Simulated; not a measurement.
# Lattice vibrations of GdAg along high-symmetry lines

GdAg in the cubic space group Pm3̄m; a = 3.611 Å. The phonons were computed with PBEsol by linear response on a 4 × 4 × 4 mesh of wavevectors (a plane-wave cutoff of 420 eV and 12 × 12 × 12 k-points), at the computed lattice constants. The density of states beside it is slightly smoothed.

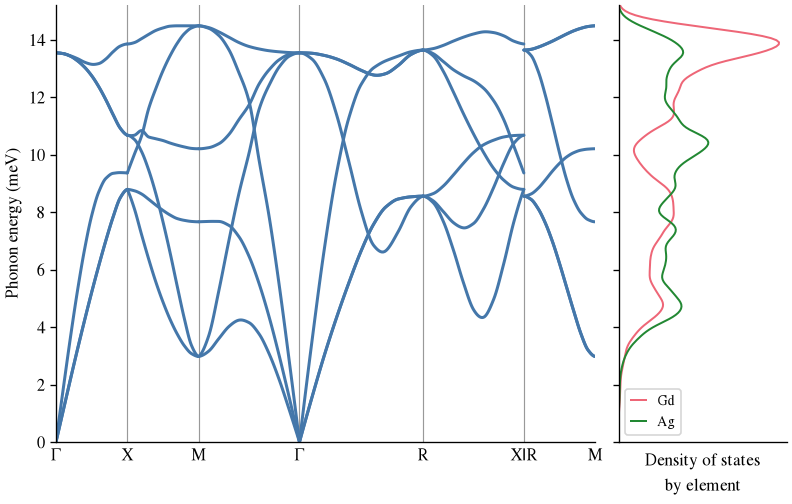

## Exercises

1. What is the highest frequency on the path, in meV and in THz?
2. What do the slopes of the acoustic branches at Γ tell?
3. How many atoms does the primitive cell hold, judging by the number of branches?
4. Which of the acoustic branches coincide along a line from Γ?

## Answers

1. 14.5 meV, which is 3.50 THz.
2. The slopes of the acoustic branches next to Γ give speeds of sound towards X of 1.9 km/s for the two transverse waves and 3.2 km/s for the longitudinal one.
3. Two: there are 6 branches, three for each atom.
4. Along Γ–X, for example, the two lowest branches coincide: they are the transverse acoustic pair, which reaches 8.8 meV at X.

The run is spin-polarised and ferromagnetic; other magnetic orders weren't compared here.

Cost of the run (DFPT phonons, PBEsol, spin-polarised, GdAg, 2 atoms, k-mesh 12×12×12, cutoff 420 eV, q-mesh 4×4×4): 6.7 min of wall time on 8 threads of Intel Xeon Platinum 8488C (Sapphire Rapids), shared host.
